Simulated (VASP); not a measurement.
# What spin-orbit coupling changes in YGe2, part 4 of 4

What does spin-orbit coupling change in YGe2, and what does it cost? All runs use LDA. Left out of this account: 1 further run (self-consistent run: a reference on another mesh). The start is a computed cell from the Materials Project.

VASP 6.6.1, plane waves and PAW; the level of theory is named at each step.

So far. Step 4 (Density of states (LDA)): Of the states within 0.3 eV of the Fermi level, the largest shares in the PAW spheres are Y d 27 %, Ge p 19 % and Ge s 7 %. The rest lies in smaller channels or between the spheres. Step 5 (Total and projected DOS (LDA + SOC)): The DOS at the Fermi level goes from 2.28 to 2.28 states/eV/cell, a number that is sensitive to the mesh. The run took 4.8 times the core time, with 96 spinor bands against 58.

### 6. Full relaxation (LDA)

This step: LDA; plane waves and PAW (Y_sv, Ge_d) (VASP 6.6.1).

Last, the cell itself: ISIF = 3 frees volume, shape and positions, first without the coupling.

Input file INCAR:

```
SYSTEM = YGe2
PREC = Accurate
ENCUT = 410
EDIFF = 1E-06
NELM = 100
ISMEAR = -1
SIGMA = 0.05
LREAL = .FALSE.
ALGO = Normal
GGA = CA
NBANDS = 48
LASPH = .TRUE.
LORBIT = 11
LWAVE = .FALSE.
LCHARG = .FALSE.
KPAR = 4
IBRION = 2
NSW = 60
ISIF = 3
EDIFFG = -0.01
```

Input file POSCAR:

```
YGe2
1.0
    0.0000000000     -3.9950320000      0.0000000000
   -3.9950320000      0.0000000000      0.0000000000
    1.9975160000     -1.9975160000     -8.3261140000
Y Ge
2 4
Direct
    0.5000000000      0.5000000000      0.0000000000
    0.2500000000      0.2500000000      0.5000000000
    0.8279860000      0.6720140000      0.3440280000
    0.0779860000      0.9220140000      0.8440280000
    0.6720140000      0.8279860000      0.6559720000
    0.9220140000      0.0779860000      0.1559720000
```

Input file KPOINTS:

```
Automatic mesh
0
Gamma
7 7 7
0 0 0
```

PAW data sets: Y_sv and Ge_d (LDA family, release 64).

Command:

```
mpirun -np 4 vasp_std
```

Log:

```text
[... set-up lines as in an earlier step ...]
 entering main loop
       N       E                     dE             d eps       ncg     rms          rms(c)
DAV:   1     0.779197805238E+03    0.77920E+03   -0.32368E+04  4760   0.335E+03
DAV:   2     0.108903779944E+03   -0.67029E+03   -0.64351E+03  3840   0.908E+02
DAV:   3    -0.273869352995E+02   -0.13629E+03   -0.13315E+03  4360   0.223E+02
DAV:   4    -0.396257081200E+02   -0.12239E+02   -0.12125E+02  5832   0.679E+01
DAV:   5    -0.400571315851E+02   -0.43142E+00   -0.43058E+00  5288   0.121E+01    0.311E+01
DAV:   6    -0.384143091446E+02    0.16428E+01   -0.32044E+00  6080   0.590E+00    0.217E+01
DAV:   7    -0.383097747874E+02    0.10453E+00   -0.31395E+00  5600   0.754E+00    0.423E+00
DAV:   8    -0.382023265478E+02    0.10745E+00   -0.12634E+00  5200   0.585E+00    0.106E+00
DAV:   9    -0.381918150808E+02    0.10511E-01   -0.10490E-01  5456   0.234E+00    0.363E-01
DAV:  10    -0.381921012950E+02   -0.28621E-03   -0.66830E-03  4976   0.414E-01    0.406E-01
DAV:  11    -0.381920355631E+02    0.65732E-04   -0.10882E-03  5792   0.223E-01    0.169E-01
DAV:  12    -0.381920302265E+02    0.53366E-05   -0.18133E-04  5440   0.813E-02    0.261E-02
DAV:  13    -0.381920285384E+02    0.16880E-05   -0.11372E-05  4648   0.222E-02    0.871E-03
DAV:  14    -0.381920284882E+02    0.50219E-07   -0.16443E-06  3312   0.613E-03
   1 F= -.38192028E+02 E0= -.38181951E+02  d E =-.381920E+02
 curvature:   0.00 expect dE= 0.000E+00 dE for cont linesearch  0.000E+00
 trial: gam= 0.00000 g(F)=  0.157E-02 g(S)=  0.541E+00 ort = 0.000E+00 (trialstep = 0.100E+01)
 search vector abs. value=  0.543E+00
 bond charge predicted
       N       E                     dE             d eps       ncg     rms          rms(c)
DAV:   1    -0.489540093800E+02   -0.10762E+02   -0.15056E+02  5336   0.115E+02    0.219E+01
DAV:   2    -0.408603304419E+02    0.80937E+01   -0.17290E+01  5232   0.552E+01    0.993E+00
DAV:   3    -0.384563207226E+02    0.24040E+01   -0.52734E+00  6128   0.193E+01    0.450E+00
DAV:   4    -0.383923941561E+02    0.63927E-01   -0.60821E-01  5400   0.374E+00    0.477E+00
DAV:   5    -0.383542306775E+02    0.38163E-01   -0.11783E-01  5904   0.179E+00    0.122E+00
DAV:   6    -0.383470541502E+02    0.71765E-02   -0.35625E-02  5384   0.165E+00    0.167E+00
DAV:   7    -0.383459670381E+02    0.10871E-02   -0.91908E-03  6256   0.449E-01    0.356E-01
DAV:   8    -0.383457945386E+02    0.17250E-03   -0.11942E-03  4744   0.217E-01    0.413E-01
DAV:   9    -0.383457621988E+02    0.32340E-04   -0.41204E-04  5904   0.902E-02    0.760E-02
DAV:  10    -0.383457624717E+02   -0.27289E-06   -0.17779E-05  5016   0.238E-02    0.242E-02
DAV:  11    -0.383457623465E+02    0.12519E-06   -0.53969E-06  4024   0.114E-02
   2 F= -.38345762E+02 E0= -.38337613E+02  d E =-.153734E+00
[... from here on, the cycles between the ionic steps are left out ...]
   3 F= -.38389604E+02 E0= -.38380800E+02  d E =-.197575E+00
   4 F= -.38389459E+02 E0= -.38380613E+02  d E =-.197431E+00
   5 F= -.38389847E+02 E0= -.38380889E+02  d E =-.387752E-03
   6 F= -.38389901E+02 E0= -.38380892E+02  d E =-.441530E-03
   7 F= -.38389890E+02 E0= -.38380970E+02  d E =0.112800E-04
   8 F= -.38389998E+02 E0= -.38381040E+02  d E =-.973080E-04
   9 F= -.38389990E+02 E0= -.38381039E+02  d E =-.894252E-04
 curvature:  -0.09 expect dE=-0.417E-04 dE for cont linesearch -0.410E-04
 ZBRENT: interpolating
 opt :   0.6120  next Energy=   -38.390001 (dE=-0.100E-03)
 bond charge predicted
       N       E                     dE             d eps       ncg     rms          rms(c)
DAV:   1    -0.383900225068E+02   -0.31684E-04   -0.41136E-04  5248   0.223E-01    0.349E-02
DAV:   2    -0.383900032907E+02    0.19216E-04   -0.50873E-05  5288   0.748E-02    0.169E-02
DAV:   3    -0.383899964635E+02    0.68273E-05   -0.16260E-05  5960   0.330E-02    0.783E-03
DAV:   4    -0.383899962737E+02    0.18976E-06   -0.17408E-06  3728   0.652E-03
  10 F= -.38389996E+02 E0= -.38381039E+02  d E =-.952622E-04
 curvature:  -0.01 expect dE=-0.439E-06 dE for cont linesearch -0.384E-06
 trial: gam=-0.22475 g(F)=  0.119E-05 g(S)=  0.702E-04 ort = 0.179E-03 (trialstep = 0.946E+00)
 search vector abs. value=  0.169E-04
 reached required accuracy - stopping structural energy minimisation
```

Wall time 3.2 min (4 MPI ranks of Intel Xeon 6975P-C (Granite Rapids), shared host); peak memory 1.1 GiB.

Parts of OUTCAR (step 6):

```text
   k-points           NKPTS =     40   k-points in BZ     NKDIM =     40   number of bands    NBANDS=     48

   NELECT =      78.0000    total number of electrons

 E-fermi :   6.0496

 k-point     1 :       0.0000    0.0000    0.0000
  band No.  band energies     occupation
    ...
     35       3.7690      2.00000
     36       4.5671      2.00000
     37       4.5671      2.00000
     38       5.1285      2.00000
     39       5.3747      2.00000
     40       6.6180      0.00002
     41       7.7947      0.00000
     42       7.8663      0.00000
     43       7.8663      0.00000
     44       8.0339      0.00000
    ...

  Total       -0.0565081     -0.0565081     -0.0484769      0.0000000      0.0000000      0.0000000
  in kB       -0.7387394     -0.7387394     -0.6337461      0.0000000      0.0000000      0.0000000
  external PRESSURE =      -0.7037416 kB  Pullay stress =       0.0000000 kB

 POSITION                                       TOTAL-FORCE (eV/Angst)
 -----------------------------------------------------------------------------------
     -1.94130     -1.94130      0.00000        -0.000000     -0.000000      0.000000
      0.00000     -1.94130     -4.06496         0.000000      0.000000      0.000000
     -1.94130     -3.88259     -2.79684        -0.000000      0.000000      0.002487
     -1.94130     -1.94130     -6.86180        -0.000000      0.000000      0.002487
     -1.94130     -3.88259     -5.33309         0.000000     -0.000000     -0.002487
     -0.00000     -3.88259     -1.26813         0.000000     -0.000000     -0.002487
 -----------------------------------------------------------------------------------
    total drift:                               -0.000000     -0.000000     -0.000000

  FREE ENERGIE OF THE ION-ELECTRON SYSTEM (eV)
  ---------------------------------------------------
  free  energy   TOTEN  =       -38.3899962737 eV

  energy  without entropy=      -38.3720818995  energy(sigma->0) =      -38.38103909

 reached required accuracy - stopping structural energy minimisation

[... 7 parts as in an earlier step ...]

[... 9 further parts left out ...]
```

CONTCAR:

```
YGe2
   1.00000000000000
     0.0000000000000000   -3.8825911607065846    0.0000000000000000
    -3.8825911607065846    0.0000000000000000    0.0000000000000000
     1.9412955803532923   -1.9412955803532923   -8.1299274827081156
  Y               Ge
     2     4
Direct
     0.5000000000000000    0.5000000000000000    0.0000000000000000
     0.2500000000000000    0.2500000000000000    0.5000000000000000
     0.8279913073911362    0.6720086926088638    0.3440173852177346
     0.0779913073911363    0.9220086926088638    0.8440173852177344
     0.6720086926088638    0.8279913073911362    0.6559826147822656
     0.9220086926088638    0.0779913073911363    0.1559826147822654
```

The run keeps the 16 symmetry operations of its start, so it cannot find a distortion of lower symmetry.

Relaxation path:

```csv
step,energy less that of the first step (eV),largest force (eV/Å),pressure (GPa),volume (Å³)
1,0.0000,0.0901,-5.70,132.89
2,-0.1537,0.1284,3.30,118.29
3,-0.1976,0.0483,0.16,122.64
4,-0.1974,0.0440,-0.29,122.89
5,-0.1978,0.0116,-0.17,122.84
6,-0.1979,0.0048,-0.19,122.81
7,-0.1979,0.0086,0.39,122.38
8,-0.1980,0.0023,-0.09,122.57
9,-0.1980,0.0043,0.18,122.53
10,-0.1980,0.0025,-0.07,122.55
```

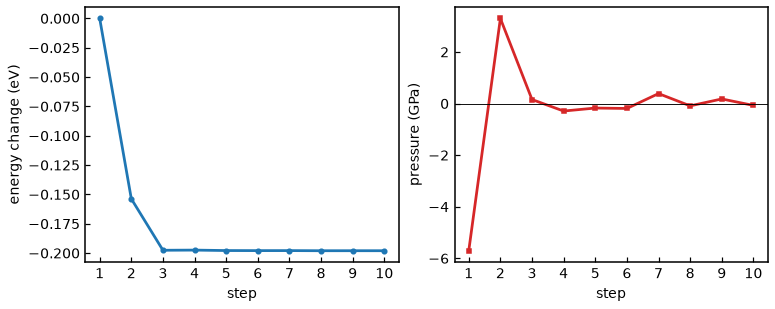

Energy and pressure along the relaxation.

```
conventional cell, symmetrised  before   after  change
                         a (Å)   3.995   3.883  -2.8 %
                         b (Å)   3.995   3.883  -2.8 %
                         c (Å)  16.652  16.260  -2.4 %
              volume (Å³/atom)   22.15   20.43  -7.8 %
```

Final coordinates:

```cif
data_structure
_symmetry_space_group_name_H-M 'P 1'
_symmetry_Int_Tables_number 1
_cell_length_a 3.8826
_cell_length_b 3.8826
_cell_length_c 8.5810
_cell_angle_alpha 103.075
_cell_angle_beta 76.925
_cell_angle_gamma 90.000
_cell_volume 122.55
loop_
_atom_site_label
_atom_site_type_symbol
_atom_site_fract_x
_atom_site_fract_y
_atom_site_fract_z
_atom_site_occupancy
Y1 Y 0.50000 0.50000 0.00000 1
Y2 Y 0.25000 0.25000 0.50000 1
Ge3 Ge 0.82799 0.67201 0.34402 1
Ge4 Ge 0.07799 0.92201 0.84402 1
Ge5 Ge 0.67201 0.82799 0.65598 1
Ge6 Ge 0.92201 0.07799 0.15598 1
```

This step gave:

```
bands                           : 48
free energy (TOTEN)             : -38.39 eV
energy at zero smearing         : -38.38 eV
Fermi energy                    : 6.050 eV
pressure                        : -0.07037 GPa
SCF cycles over all ionic steps : 72
```

It ends with a largest force of 0.002 eV/Å and a pressure of -0.07 GPa.

### 7. Full relaxation (LDA + SOC)

This step: LDA, spin-orbit coupling; plane waves and PAW (Y_sv, Ge_d) (VASP 6.6.1).

The same relaxation with spinors and spin-orbit coupling.

Changes to INCAR since step 6:

```diff
@@ -10,4 +10,9 @@
 GGA = CA
-NBANDS = 48
+LNONCOLLINEAR = .TRUE.
+MAGMOM = 0 0 0 0 0 0 0 0 0 0 0 0 0 0 0 0 0 0
+NBANDS = 96
+GGA_COMPAT = .FALSE.
 LASPH = .TRUE.
+LSORBIT = .TRUE.
+LMAXMIX = 4
 LORBIT = 11
```

POSCAR is that of step 6.

KPOINTS is that of step 6.

Command:

```
mpirun -np 4 vasp_ncl
```

Log:

```text
[... set-up lines as in an earlier step ...]
 entering main loop
       N       E                     dE             d eps       ncg     rms          rms(c)
[... 14 cycles as in an earlier step ...]
   1 F= -.38335580E+02 E0= -.38325535E+02  d E =-.383356E+02  mag=    -0.0000    -0.0000    -0.0000
 curvature:   0.00 expect dE= 0.000E+00 dE for cont linesearch  0.000E+00
 trial: gam= 0.00000 g(F)=  0.162E-02 g(S)=  0.546E+00 ort = 0.000E+00 (trialstep = 0.100E+01)
 search vector abs. value=  0.548E+00
 bond charge predicted
       N       E                     dE             d eps       ncg     rms          rms(c)
DAV:   1    -0.489674213841E+02   -0.10632E+02   -0.14922E+02 10312   0.119E+02    0.222E+01
DAV:   2    -0.410768273612E+02    0.78906E+01   -0.18589E+01 10488   0.576E+01    0.101E+01
DAV:   3    -0.386307101261E+02    0.24461E+01   -0.47610E+00 11016   0.193E+01    0.429E+00
DAV:   4    -0.385263149340E+02    0.10440E+00   -0.94528E-01 11160   0.466E+00    0.467E+00
DAV:   5    -0.385004670847E+02    0.25848E-01   -0.10476E-01 12704   0.212E+00    0.132E+00
DAV:   6    -0.384918551413E+02    0.86119E-02   -0.36338E-02 10872   0.150E+00    0.128E+00
DAV:   7    -0.384893180711E+02    0.25371E-02   -0.60539E-03 11720   0.721E-01    0.908E-01
DAV:   8    -0.384890481968E+02    0.26987E-03   -0.18881E-03 10512   0.271E-01    0.272E-01
DAV:   9    -0.384890395486E+02    0.86483E-05   -0.22263E-04  9968   0.110E-01    0.244E-01
DAV:  10    -0.384890317051E+02    0.78435E-05   -0.61364E-05 10688   0.447E-02    0.119E-01
DAV:  11    -0.384890249572E+02    0.67479E-05   -0.16346E-05  9344   0.238E-02    0.383E-02
DAV:  12    -0.384890244062E+02    0.55098E-06   -0.78153E-06  9344   0.120E-02
   2 F= -.38489024E+02 E0= -.38480975E+02  d E =-.153444E+00  mag=     0.0000     0.0000     0.0000
[...]
3 F= -.38533863E+02 E0= -.38525164E+02  d E =-.198283E+00  mag=     0.0000     0.0000    -0.0000
[...]
4 F= -.38533790E+02 E0= -.38525124E+02  d E =-.198210E+00  mag=    -0.0000    -0.0000    -0.0000
[...]
5 F= -.38534157E+02 E0= -.38525367E+02  d E =-.366848E-03  mag=    -0.0000    -0.0000    -0.0000
[...]
6 F= -.38534184E+02 E0= -.38525361E+02  d E =-.393389E-03  mag=    -0.0000    -0.0000    -0.0000
 curvature:  -0.61 expect dE=-0.173E-03 dE for cont linesearch -0.115E-05
 trial: gam= 0.16242 g(F)=  0.649E-05 g(S)=  0.276E-03 ort = 0.345E-04 (trialstep = 0.993E+00)
 search vector abs. value=  0.310E-03
 bond charge predicted
       N       E                     dE             d eps       ncg     rms          rms(c)
DAV:   1    -0.385386049669E+02   -0.44213E-02   -0.80376E-02 10296   0.315E+00    0.462E-01
DAV:   2    -0.385355176851E+02    0.30873E-02   -0.10529E-02 10816   0.105E+00    0.230E-01
DAV:   3    -0.385343173189E+02    0.12004E-02   -0.24661E-03 10936   0.407E-01    0.979E-02
DAV:   4    -0.385342353696E+02    0.81949E-04   -0.51312E-04 11800   0.101E-01    0.103E-01
DAV:   5    -0.385342251196E+02    0.10250E-04   -0.40149E-05 10888   0.356E-02    0.426E-02
DAV:   6    -0.385342224700E+02    0.26496E-05   -0.16913E-05 10648   0.338E-02    0.120E-02
DAV:   7    -0.385342222405E+02    0.22955E-06   -0.53820E-06  8744   0.323E-02
   7 F= -.38534222E+02 E0= -.38525320E+02  d E =-.385775E-04  mag=    -0.0000    -0.0000     0.0000
 trial-energy change:   -0.000039  1 .order   -0.000187   -0.000286   -0.000088
 step:   1.4347(harm=  1.4347)  dis= 0.00097  next Energy=   -38.534390 (dE=-0.206E-03)
 reached required accuracy - stopping structural energy minimisation
```

Run time: 12 min. Hardware: 4 MPI ranks; peak memory 2.8 GiB.

From OUTCAR (step 7):

```text
   NELECT =      78.0000    total number of electrons

 E-fermi :   6.0365

 k-point     1 :       0.0000    0.0000    0.0000
  band No.  band energies     occupation
    ...
     74       4.5718      1.00000
     75       5.1200      1.00000
     76       5.1200      1.00000
     77       5.3659      1.00000
     78       5.3659      1.00000
     79       6.6031      0.00001
     80       6.6031      0.00001
     81       7.7706      0.00000
     82       7.7706      0.00000
     83       7.8332      0.00000
    ...

  Total        0.0453367      0.0453367      0.0392889      0.0000000      0.0000000      0.0000000
  in kB        0.5919642      0.5919642      0.5129985      0.0000000      0.0000000      0.0000000
  external PRESSURE =       0.5656423 kB  Pullay stress =       0.0000000 kB

 POSITION                                       TOTAL-FORCE (eV/Angst)
 -----------------------------------------------------------------------------------
      0.00000     -3.88391     -8.13442        -0.000000     -0.000000      0.000000
      0.00000     -1.94195     -4.06721         0.000000      0.000000      0.000000
     -1.94195     -3.88391     -2.79786         0.000000     -0.000000     -0.007550
     -1.94195     -1.94195     -6.86508         0.000000     -0.000000     -0.007550
     -1.94195     -3.88391     -5.33656        -0.000000      0.000000      0.007550
     -0.00000     -3.88391     -1.26935        -0.000000      0.000000      0.007550
 -----------------------------------------------------------------------------------
    total drift:                               -0.000000     -0.000000     -0.000000

  FREE ENERGIE OF THE ION-ELECTRON SYSTEM (eV)
  ---------------------------------------------------
  free  energy   TOTEN  =       -38.5342222405 eV

  energy  without entropy=      -38.5164181829  energy(sigma->0) =      -38.52532021

 Spin-Orbit-Coupling matrix elements
 Ion:    1  E_soc:     -0.1039446
 Ion:    2  E_soc:     -0.1039446
 Ion:    3  E_soc:     -0.0202348
 Ion:    4  E_soc:     -0.0202348
 Ion:    5  E_soc:     -0.0202348
 Ion:    6  E_soc:     -0.0202348

 magnetization (x)
# of ion       s       p       d       f       tot
--------------------------------------------------
    1        0.000   0.000   0.000   0.000   0.000
    2       -0.000  -0.000   0.000   0.000  -0.000
    3        0.000   0.000   0.000   0.000   0.000
    4        0.000   0.000   0.000   0.000   0.000
    5        0.000   0.000   0.000   0.000   0.000
    6        0.000   0.000   0.000   0.000   0.000
--------------------------------------------------
tot          0.000   0.000   0.000   0.000   0.000

 magnetization (y)
# of ion       s       p       d       f       tot
--------------------------------------------------
    1        0.000   0.000   0.000   0.000   0.000
    2       -0.000   0.000   0.000   0.000   0.000
    3        0.000  -0.000  -0.000   0.000  -0.000
    4        0.000   0.000   0.000   0.000   0.000
    5        0.000  -0.000   0.000   0.000  -0.000
    6        0.000  -0.000  -0.000   0.000  -0.000
--------------------------------------------------
tot         -0.000  -0.000  -0.000   0.000  -0.000

 magnetization (z)
# of ion       s       p       d       f       tot
--------------------------------------------------
    1        0.000  -0.000   0.000   0.000  -0.000
    2        0.000  -0.000  -0.000   0.000  -0.000
    3        0.000   0.000   0.000   0.000   0.000
    4       -0.000  -0.000   0.000   0.000  -0.000
    5        0.000  -0.000   0.000   0.000  -0.000
    6        0.000  -0.000   0.000   0.000   0.000
--------------------------------------------------
tot          0.000  -0.000   0.000   0.000  -0.000

[... 9 parts as in an earlier step ...]

[... 9 further parts left out ...]
```

Relaxation path:

| step | energy less that of the first step (eV) | largest force (eV/Å) | pressure (GPa) | volume (Å³) |
| --- | --- | --- | --- | --- |
| 1 | 0.0000 | 0.0915 | -5.73 | 132.89 |
| 2 | -0.1534 | 0.1298 | 3.37 | 118.23 |
| 3 | -0.1983 | 0.0481 | -0.05 | 122.63 |
| 4 | -0.1982 | 0.0515 | 0.06 | 122.43 |
| 5 | -0.1986 | 0.0157 | 0.22 | 122.40 |
| 6 | -0.1986 | 0.0058 | 0.14 | 122.40 |
| 7 | -0.1986 | 0.0076 | 0.06 | 122.71 |

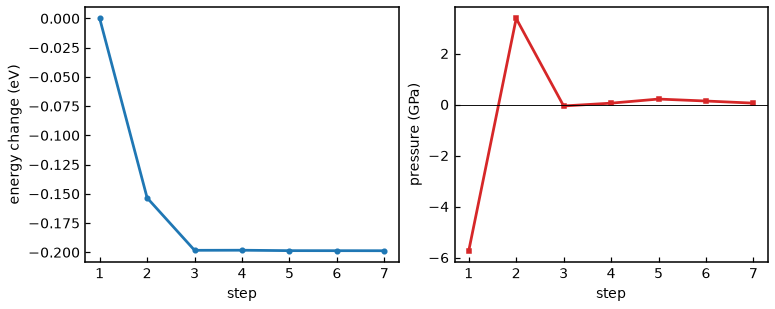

Energy and pressure along the relaxation.

| conventional cell, symmetrised | before | after | change |
| --- | --- | --- | --- |
| a (Å) | 3.995 | 3.884 | -2.8 % |
| b (Å) | 3.995 | 3.884 | -2.8 % |
| c (Å) | 16.652 | 16.269 | -2.3 % |
| volume (Å³/atom) | 22.15 | 20.45 | -7.7 % |

The relaxed structure:

```
Y Ge
1.0
     0.00000   -3.88391    0.00000
    -3.88391    0.00000    0.00000
     1.94195   -1.94195   -8.13442
Y Ge
2 4
Cartesian
  -1.9420 -1.9420 0.0000
  0.0000 -1.9420 -4.0672
  -1.9420 -3.8839 -2.7979
  -1.9420 -1.9420 -6.8651
  -1.9420 -3.8839 -5.3366
  0.0000 -3.8839 -1.2693
```

Numbers from this step:

```
bands                           : 96
free energy (TOTEN)             : -38.53 eV
energy at zero smearing         : -38.53 eV
Fermi energy                    : 6.037 eV
pressure                        : 0.05656 GPa
SCF cycles over all ionic steps : 60
```

On-site spin-orbit energy by atom:

| atom | on-site spin-orbit energy (eV) |
| --- | --- |
| Y1 | -0.104 |
| Y2 | -0.104 |
| Ge3 | -0.020 |
| Ge4 | -0.020 |
| Ge5 | -0.020 |
| Ge6 | -0.020 |

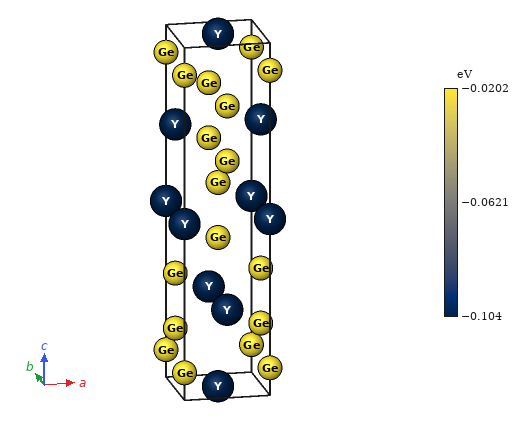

Atoms coloured by on-site spin-orbit energy. Some periodic images of atoms are drawn too.

The cell ends at 20.45 Å³/atom, +0.1 % from the run without the coupling. The run took 3.9 times the core time, with 96 spinor bands against 48.

### 8. Side by side

```
                               quantity  without  with spin-orbit coupling
                               gap (eV)     none                      none
                    core minutes, bands      6.7                        37
DOS at the Fermi level (states/eV/cell)     2.28                      2.28
                      core minutes, DOS      2.1                        10
               relaxed volume (Å³/atom)    20.43                     20.45
               core minutes, relaxation       13                        49
```

### 9. Summary of results

```yaml
gap_ev_without_with: none → none
dos_at_the_fermi_level_states_ev_cell_without_with: 2.28 → 2.28
relaxed_volume_a3_atom_without_with: 20.43 → 20.45
```

What this shows: YGe2 has no gap with or without spin-orbit coupling. The relaxed volume moves by +0.1 %. The spinor runs cost 3.9 to 5.4 times as much, on a shared host.

[Lines on the potential files, build, host, timing and source positions are cut from VASP's logs without a mark.]

[Logs are printed without paths, hosts, clocks, repeated set-up lines and the standing remarks that a program may print on its own settings, such as how far it seeks lower states.]

[Hosts, paths, dates, database ids (printed as entryN), source tags and the programs' standing remarks are cut or masked in the printed files.]

[A measured line is paired with the nearest computed mode of its activity, which favours agreement.]

[In band tables of VASP the shares of atoms and orbitals are scaled to a sum of 1 inside the atoms' spheres.]
